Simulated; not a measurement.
# Thermal expansion of NbC

Niobocarbide (NbC, space group Fm3̄m, No. 225), with a = 4.427 Å. Computed with LDA phonons from the program in the quasi-harmonic approximation.

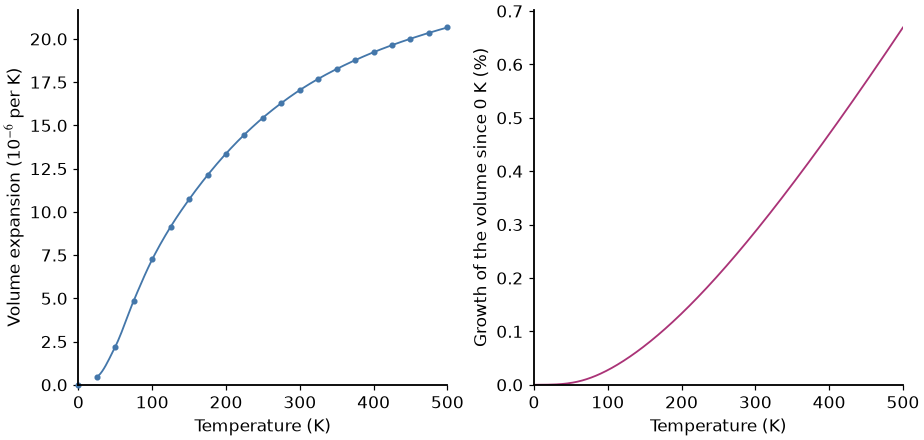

At 300 K the volume grows by 17.0 × 10⁻⁶ per kelvin, which is 5.7 × 10⁻⁶ for a length. From 0 to 500 K the volume grows by 0.67 % in all. These are quasi-harmonic values: phonons at several volumes, no other anharmonic effects.

Run time: 2.3 min on 8 threads of Arm Neoverse V1, shared host (DFPT phonons, LDA, NbC, 2 atoms, k-mesh 16×16×16, cutoff 420 eV, q-mesh 4×4×4).
